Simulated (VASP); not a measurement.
# Electron bands of ZnS by r²SCAN and TB-mBJ

Sphalerite (ZnS) in the cubic space group F4̄3m; a = 5.381 Å. The same cell and path were run with r²SCAN and TB-mBJ in VASP. Each set has its zero at its own valence-band top.

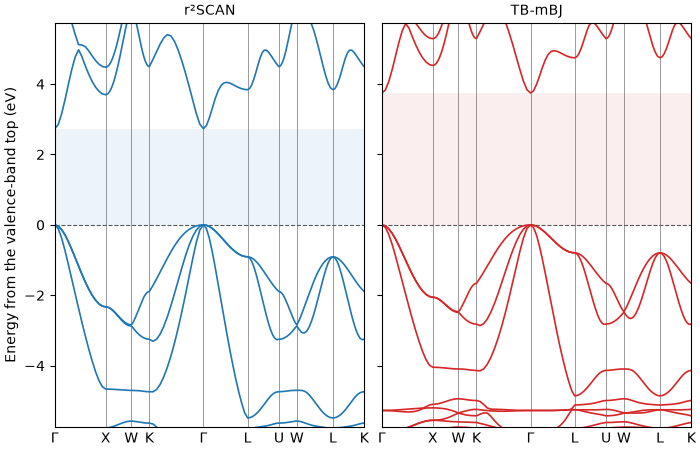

```
functional  gap on the path (eV)  smallest vertical gap (eV)  valence top  conduction bottom
    r²SCAN                  2.73                        2.73            Γ                  Γ
    TB-mBJ                  3.75                        3.75            Γ                  Γ
```

TB-mBJ gives the widest gap on this path, 3.75 eV, and r²SCAN the narrowest, 2.73 eV: 1.02 eV apart. Both band edges stay at the same points.

Unless a measurement is named, the values are calculated.

Wall times of the underlying runs (VASP, SCF and bands, ZnS, 2 atoms, k-mesh 7×7×7, cutoff 400 eV), all on 2 MPI ranks of AMD EPYC 7R43 (Zen 3), shared host:

| level | wall time |
| --- | --- |
| r2SCAN | 4.2 min |
| TB-mBJ | 1.7 min |
